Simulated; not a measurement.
# MgNaH (singlet): one geometry, many settings at distance Mg2–H3 = 1.747 Å

Aim: run MgNaH (singlet) at one geometry under a spread of methods and options, and see what each costs and gives.

Computed with an electronic-structure code, Gaussian basis. Level: the settings change from run to run.

42 further runs of the same task are left out: 22 for a known fault of the program, 13 that didn't finish, 7 set aside as unsound or not needed.

### 1 The geometry

The geometry derives from a PBE0/def2-TZVP stationary point (not a proven minimum). One bond is set to the value named and the two fragments are kept rigid.

3 atoms, charge 0, spin multiplicity 1.

Atoms are counted from 1 here; the program's logs count them from 0.

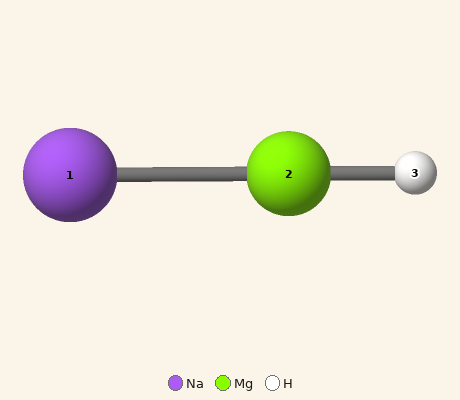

The geometry (sodium purple, magnesium green, hydrogen white); atoms are numbered from 1 in the order of the file.

### 2 CCSD(T) on UHF/STO-3G

The input, in.yaml:

```yaml
crystal:
  periodic: [false, false, false]
  atoms:
    - {symbol: Na, position_ang: [0.000000, 0.000000, 2.593200]}
    - {symbol: Mg, position_ang: [0.000000, 0.000000, -0.422900]}
    - {symbol: H, position_ang: [0.000000, 0.000000, -2.170300]}
basis:
  gaussian: {orbitals: STO-3G}
magnetization: {spin_polarized: true, initial_magnetization: 0}
correlation: {method: ccsd_t, electrons: outside_noble_gas}
scf: {omitted_lower_state_checks: [cluster_reference]}
```

Started as:

```console
$ dft run in.yaml --threads 1 --pin off --events-out ev --progress --plain --max-ram 2393MiB
```

Log, cut to the lines that bear on the results:

```text
Functional definition: HF
  name "HF"
  cite "Fock, Z. Phys. 61, 126 (1930) doi:10.1007/BF01340294"
  parent pbe
[...]
177 factors; integrals over basis functions are off by at most 3.0e-4 eV
[...]
mean field -9722.44550100 eV, -357.2932820517 hartree, gradient 3.1e-6 eV, S^2 0.153230; 4 other end points of the search recorded, 0 dependent functions left out
10 core orbitals not correlated: weight in the atoms' cores, before any rotation towards them, 1.000 or more for the frozen orbitals, at most 0.000 for the correlated occupied ones
reference -9722.44550100 eV, -357.2932820517 hartree; 2, 2 occupied and 7, 7 virtual orbitals, 177 factors
second order -0.67002887 eV of doubles, -0.00000000 eV of singles
cycle   1  -0.87159216 eV  change   -2.0e-1 eV  update   6.7e-2
[...]
cycle  12  -1.16401793 eV  change   -1.8e-7 eV  update   2.9e-6
perturbative correction -0.01668353 eV, -0.0006131082 hartree
Total energy: -9723.62620246 eV, -357.3366720297 hartree
Checks for a lower state left out: cluster_reference
```

Run time: 0.3 s. Hardware: 1 thread of Arm Neoverse V1, shared host.

From the report: ⟨S²⟩ of the determinant 0.153 (pure singlet: 0.00); correlation -1.1807 eV; T1 0.083; largest double amplitude 0.19.

### 3 CCSD(T) on RHF/def2-SVP

The input, in.yaml:

```yaml
crystal:
  periodic: [false, false, false]
  atoms:
    - {symbol: Na, position_ang: [0.000000, 0.000000, 2.593200]}
    - {symbol: Mg, position_ang: [0.000000, 0.000000, -0.422900]}
    - {symbol: H, position_ang: [0.000000, 0.000000, -2.170300]}
basis:
  gaussian: {orbitals: def2-SVP}
magnetization: {spin_polarized: false}
correlation: {method: ccsd_t, electrons: all}
```

Same command.

Log, cut to the lines that bear on the results:

```text
Functional definition: HF
  name "HF"
  cite "Fock, Z. Phys. 61, 126 (1930) doi:10.1007/BF01340294"
  parent pbe
[...]
330 factors; integrals over basis functions are off by at most 6.9e-4 eV
[...]
mean field -9847.43931962 eV, -361.8867201618 hartree, gradient 3.0e-6 eV, S^2 0.000000; 0 other end points of the search recorded, 0 dependent functions left out
reference -9847.43931962 eV, -361.8867201618 hartree; 12, 12 occupied and 26, 26 virtual orbitals, 330 factors
second order -1.39006428 eV of doubles, -0.00000000 eV of singles
cycle   1  -1.69271351 eV  change   -3.0e-1 eV  update   6.9e-2
[...]
cycle   9  -1.87406085 eV  change   -2.2e-5 eV  update   2.4e-5
perturbative correction -0.02972867 eV, -0.0010925083 hartree
Total energy: -9849.34310913 eV, -361.9566831361 hartree
```

Run time: 0.45 s. Hardware: 1 thread of Arm Neoverse V1, shared host.

From the report: correlation -1.9038 eV; T1 0.005; largest double amplitude 0.11.

### 4 BCCD(T) on RHF/def2-mTZVP

in.yaml, as its differences from that of step 3:

```diff
@@ -7,4 +7,6 @@
 basis:
-  gaussian: {orbitals: def2-SVP}
+  gaussian: {orbitals: def2-mTZVP}
 magnetization: {spin_polarized: false}
-correlation: {method: ccsd_t, electrons: all}
+hamiltonian: {pseudopotentials: {relativity: scalar}}
+correlation: {method: bccd_t, electrons: outside_noble_gas}
+output: {forces: true}
```

Launched as before.

Log, cut to the lines that bear on the results:

```text
Functional definition: HF
  name "HF"
  cite "Fock, Z. Phys. 61, 126 (1930) doi:10.1007/BF01340294"
  parent pbe
[...]
343 factors; integrals over basis functions are off by at most 2.0e-4 eV
[...]
mean field -9863.61988311 eV, -362.4813449027 hartree, gradient 3.1e-6 eV, S^2 0.000000; 0 other end points of the search recorded, 0 dependent functions left out
10 core orbitals not correlated: weight in the atoms' cores, before any rotation towards them, 1.000 or more for the frozen orbitals, at most 0.000 for the correlated occupied ones
reference -9863.61988311 eV, -362.4813449027 hartree; 2, 2 occupied and 19, 19 virtual orbitals, 343 factors
second order -0.71184921 eV of doubles, -0.00000000 eV of singles
cycle   1  -0.92624791 eV  change   -2.1e-1 eV  update   6.1e-2
[...]
cycle  11  -1.07745014 eV  change    8.4e-7 eV  update   2.1e-6
perturbative correction -0.01328054 eV, -0.0004880508 hartree
[...]
Total energy: -9864.71061379 eV, -362.5214285158 hartree
Relativity: scalar
Atom 0 at     0.000000     0.000000     2.593200 Å, force    -0.000000    -0.000000     0.068462 eV/Å
Atom 1 at     0.000000     0.000000    -0.422900 Å, force    -0.000000    -0.000000     0.167415 eV/Å
Atom 2 at     0.000000     0.000000    -2.170300 Å, force     0.000000    -0.000000    -0.235877 eV/Å
Dipole moment:     0.000000     0.000000     1.075190 e Å
```

Run time: 0.45 s. Hardware: 1 thread of Arm Neoverse V1, shared host.

From the report: correlation -1.0907 eV; largest double amplitude 0.10.

### 5 MP2 on UHF/6-31G

The input, in.yaml:

```yaml
crystal:
  periodic: [false, false, false]
  atoms:
    - {symbol: Na, position_ang: [0.000000, 0.000000, 2.593200]}
    - {symbol: Mg, position_ang: [0.000000, 0.000000, -0.422900]}
    - {symbol: H, position_ang: [0.000000, 0.000000, -2.170300]}
basis:
  gaussian: {orbitals: 6-31G}
magnetization: {spin_polarized: true, initial_magnetization: 0}
correlation: {method: mp2, electrons: valence}
output: {forces: true}
```

Launched as before.

Log, cut to the lines that bear on the results:

```text
Functional definition: HF
  name "HF"
  cite "Fock, Z. Phys. 61, 126 (1930) doi:10.1007/BF01340294"
  parent pbe
[...]
296 factors; integrals over basis functions are off by at most 1.1e-4 eV
[...]
mean field -9850.23888529 eV, -361.9896023027 hartree, gradient 1.9e-6 eV, S^2 0.000000; 6 other end points of the search recorded, 0 dependent functions left out
2 core orbitals not correlated: weight in the atoms' cores, before any rotation towards them, 1.000 or more for the frozen orbitals, at most 0.000 for the correlated occupied ones
reference -9850.23888529 eV, -361.9896023027 hartree; 10, 10 occupied and 16, 16 virtual orbitals, 296 factors
second order -0.85792911 eV of doubles, -0.00000000 eV of singles
[...]
Total energy: -9851.09681440 eV, -362.0211306158 hartree
Atom 0 at     0.000000     0.000000     2.593200 Å, force    -0.000000     0.000000     0.111708 eV/Å
Atom 1 at     0.000000     0.000000    -0.422900 Å, force     0.000000    -0.000000     0.170199 eV/Å
Atom 2 at     0.000000     0.000000    -2.170300 Å, force     0.000000     0.000000    -0.281907 eV/Å
Dipole moment:     0.000000    -0.000000     1.249604 e Å
```

Run time: 0.45 s. Hardware: 1 thread of Arm Neoverse V1, shared host.

From the report: ⟨S²⟩ of the determinant 0.000 (pure singlet: 0.00).

### 6 HF/aug-cc-pVDZ

The input, in.yaml:

```yaml
crystal:
  periodic: [false, false, false]
  atoms:
    - {symbol: Na, position_ang: [0.000000, 0.000000, 2.593200]}
    - {symbol: Mg, position_ang: [0.000000, 0.000000, -0.422900]}
    - {symbol: H, position_ang: [0.000000, 0.000000, -2.170300]}
basis:
  gaussian: {orbitals: aug-cc-pVDZ}
magnetization: {spin_polarized: false}
hamiltonian: {xc: hf}
output: {forces: true, orbitals: {seedname: orbitals}}
```

Launched as before.

Log, cut to the lines that bear on the results:

```text
Functional definition: HF
  name "HF"
  cite "Fock, Z. Phys. 61, 126 (1930) doi:10.1007/BF01340294"
  parent pbe
[...]
599 factors; integrals over basis functions are off by at most 5.4e-4 eV
[...]
mean field -9851.04008395 eV, -362.0190458105 hartree, gradient 4.9e-5 eV, S^2 0.000000; 0 other end points of the search recorded, 0 dependent functions left out
[...]
reference -9851.04008395 eV, -362.0190458105 hartree; 12, 12 occupied and 51, 51 virtual orbitals, 599 factors
Total energy: -9851.04008395 eV, -362.0190458105 hartree
Atom 0 at     0.000000     0.000000     2.593200 Å, force    -0.000000    -0.000000     0.155575 eV/Å
Atom 1 at     0.000000     0.000000    -0.422900 Å, force     0.000000     0.000000    -0.102920 eV/Å
Atom 2 at     0.000000     0.000000    -2.170300 Å, force    -0.000000     0.000000    -0.052655 eV/Å
Dipole moment:     0.000000     0.000000     1.378710 e Å
```

Run time: 0.66 s. Hardware: 1 thread of Arm Neoverse V1, shared host.

### 7 HF/6-31G

in.yaml, as its differences from that of step 6:

```diff
@@ -7,5 +7,6 @@
 basis:
-  gaussian: {orbitals: aug-cc-pVDZ}
+  gaussian: {orbitals: 6-31G}
 magnetization: {spin_polarized: false}
 hamiltonian: {xc: hf}
+accuracy: high
 output: {forces: true, orbitals: {seedname: orbitals}}
```

Launched as before.

Log, cut to the lines that bear on the results:

```text
Functional definition: HF
  name "HF"
  cite "Fock, Z. Phys. 61, 126 (1930) doi:10.1007/BF01340294"
  parent pbe
[...]
557 factors; integrals over basis functions are off by at most 3.8e-9 eV
[...]
mean field -9850.23897192 eV, -361.9896054863 hartree, gradient 1.8e-8 eV, S^2 0.000000; 0 other end points of the search recorded, 0 dependent functions left out
[...]
reference -9850.23897192 eV, -361.9896054863 hartree; 12, 12 occupied and 16, 16 virtual orbitals, 557 factors
Total energy: -9850.23897192 eV, -361.9896054863 hartree
Atom 0 at     0.000000     0.000000     2.593200 Å, force     0.000000     0.000000     0.137025 eV/Å
Atom 1 at     0.000000     0.000000    -0.422900 Å, force    -0.000000    -0.000000     0.081454 eV/Å
Atom 2 at     0.000000     0.000000    -2.170300 Å, force     0.000000     0.000000    -0.218479 eV/Å
Dipole moment:     0.000000    -0.000000     1.374851 e Å
```

Wall time 0.63 s (1 thread of Arm Neoverse V1, shared host).

### 8 CCSD(T) on UHF/6-31++G**

The input, in.yaml:

```yaml
crystal:
  periodic: [false, false, false]
  atoms:
    - {symbol: Na, position_ang: [0.000000, 0.000000, 2.593200]}
    - {symbol: Mg, position_ang: [0.000000, 0.000000, -0.422900]}
    - {symbol: H, position_ang: [0.000000, 0.000000, -2.170300]}
basis:
  gaussian: {orbitals: "6-31++G**"}
magnetization: {spin_polarized: true, initial_magnetization: 0}
correlation: {method: ccsd_t, electrons: outside_noble_gas}
scf: {lower_state_search: full}
```

The command is unchanged.

Log, cut to the lines that bear on the results:

```text
Functional definition: HF
  name "HF"
  cite "Fock, Z. Phys. 61, 126 (1930) doi:10.1007/BF01340294"
  parent pbe
[...]
422 factors; integrals over basis functions are off by at most 7.1e-4 eV
[...]
mean field -9850.38777307 eV, -361.9950738277 hartree, gradient 1.5e-6 eV, S^2 0.000000; 7 other end points of the search recorded, 0 dependent functions left out
determinant -9850.38777307 eV, -361.9950738277 hartree, with singles and doubles -9852.06394858 eV, -362.0566721415 hartree
determinant -9848.34262690 eV, -361.9199160922 hartree, with singles and doubles -9849.91389400 eV, -361.9776590930 hartree
10 core orbitals not correlated: weight in the atoms' cores, before any rotation towards them, 1.000 or more for the frozen orbitals, at most 0.000 for the correlated occupied ones
reference -9850.38777307 eV, -361.9950738277 hartree; 2, 2 occupied and 40, 40 virtual orbitals, 422 factors
second order -1.17678469 eV of doubles, -0.00000000 eV of singles
cycle   1  -1.62149921 eV  change   -6.9e-2 eV  update   2.5e-2
[...]
cycle  10  -1.63044198 eV  change    1.1e-6 eV  update   4.2e-6
perturbative correction -0.02177324 eV, -0.0008001518 hartree
Total energy: -9852.03998829 eV, -362.0557916171 hartree
```

Run time: 1.5 s. Hardware: 1 thread of Arm Neoverse V1, shared host.

From the report: ⟨S²⟩ of the determinant 0.000 (pure singlet: 0.00); correlation -1.6522 eV; T1 0.015; largest double amplitude 0.04.

### 9 CASSCF(4,7)/6-31G

The input, in.yaml:

```yaml
crystal:
  periodic: [false, false, false]
  atoms:
    - {symbol: Na, position_ang: [0.000000, 0.000000, 2.593200]}
    - {symbol: Mg, position_ang: [0.000000, 0.000000, -0.422900]}
    - {symbol: H, position_ang: [0.000000, 0.000000, -2.170300]}
basis:
  gaussian: {orbitals: 6-31G}
correlation: {active_space: {window: {electrons: 4, orbitals: 7}}}
scf: {lower_state_search: light}
```

Same command.

Log:

```text
Functional definition: HF
  name "HF"
  cite "Fock, Z. Phys. 61, 126 (1930) doi:10.1007/BF01340294"
  parent pbe
  exchange = exact_x
  correlation = 0
296 factors; integrals over basis functions are off by at most 1.1e-4 eV
mean field evaluation 1: about -9849.7002 eV, gradient 6.7e0 eV
mean field evaluation 2: about -9849.7294 eV, gradient 6.8e0 eV
mean field evaluation 4: about -9850.2369 eV, gradient 4.0e-1 eV
mean field evaluation 8: about -9850.2389 eV, gradient 1.3e-4 eV
mean field -9850.23888529 eV, -361.9896023027 hartree, gradient 2.9e-6 eV, S^2 0.000000; 0 other end points of the search recorded, 0 dependent functions left out
reference -9850.23888529 eV, -361.9896023027 hartree; 12, 12 occupied and 16, 16 virtual orbitals, 296 factors
state -9851.24297630 eV, -362.0265019668 hartree
Total energy: -9851.24297630 eV, -362.0265019668 hartree
```

Wall time 1.1 s (1 thread of Arm Neoverse V1, shared host).

From the report: 441 determinants; active occupations 1.96, 1.90, 0.05, 0.03, 0.03, 0.02, 0.00.

### 10 FCI/def2-SVPD

in.yaml, as its differences from that of step 9:

```diff
@@ -7,4 +7,3 @@
 basis:
-  gaussian: {orbitals: 6-31G}
-correlation: {active_space: {window: {electrons: 4, orbitals: 7}}}
-scf: {lower_state_search: light}
+  gaussian: {orbitals: def2-SVPD}
+correlation: {method: fci, electrons: outside_noble_gas}
```

The command is unchanged.

Log:

```text
Functional definition: HF
  name "HF"
  cite "Fock, Z. Phys. 61, 126 (1930) doi:10.1007/BF01340294"
  parent pbe
  exchange = exact_x
  correlation = 0
671 factors; integrals over basis functions are off by at most 1.9e-7 eV
mean field evaluation 1: about -9846.9115 eV, gradient 7.0e0 eV
mean field evaluation 2: about -9846.9225 eV, gradient 7.1e0 eV
mean field evaluation 4: about -9847.4529 eV, gradient 4.5e-1 eV
mean field evaluation 8: about -9847.4558 eV, gradient 6.4e-5 eV
mean field -9847.45579208 eV, -361.8873255136 hartree, gradient 2.8e-6 eV, S^2 0.000000; 0 other end points of the search recorded, 0 dependent functions left out
10 core orbitals not correlated: weight in the atoms' cores, before any rotation towards them, 1.000 or more for the frozen orbitals, at most 0.000 for the correlated occupied ones
reference -9847.45579208 eV, -361.8873255136 hartree; 2, 2 occupied and 35, 35 virtual orbitals, 671 factors
state -9849.22138789 eV, -361.9522099631 hartree
Total energy: -9849.22138789 eV, -361.9522099631 hartree
```

It took 1.4 s on 1 thread of Arm Neoverse V1, shared host.

From the report: 115,388 determinants, symmetry A1.

### 11 All runs side by side

```csv
level,correlated,functions,energy (eV),time
CCSD(T) on UHF/STO-3G,outside noble gas,19,-9723.6262,0.3 s
CCSD(T) on RHF/def2-SVP,all,38,-9849.3431,0.45 s
BCCD(T) on RHF/def2-mTZVP (relativity set),outside noble gas,31,-9864.7106,0.45 s
MP2 on UHF/6-31G,valence,28,-9851.0968,0.45 s
HF/aug-cc-pVDZ,,63,-9851.0401,0.66 s
HF/6-31G,,28,-9850.2390,0.63 s
CCSD(T) on UHF/6-31++G**,outside noble gas,52,-9852.0400,1.5 s
"CASSCF(4,7)/6-31G",,28,-9851.2430,1.1 s
FCI/def2-SVPD,outside noble gas,47,-9849.2214,1.4 s
```

### 12 Summary of results

| quantity | value |
| --- | --- |
| runs | 9 |
| quickest | CCSD(T) on UHF/STO-3G, 0.3 s |
| slowest | CCSD(T) on UHF/6-31++G**, 1.5 s |

**Reading.** Total energies in different bases, with other cores or another treatment of relativity can't be set against each other. CCSD(T) on UHF/6-31++G** took 5 times as long as CCSD(T) on UHF/STO-3G; the jobs differ in more than the method.
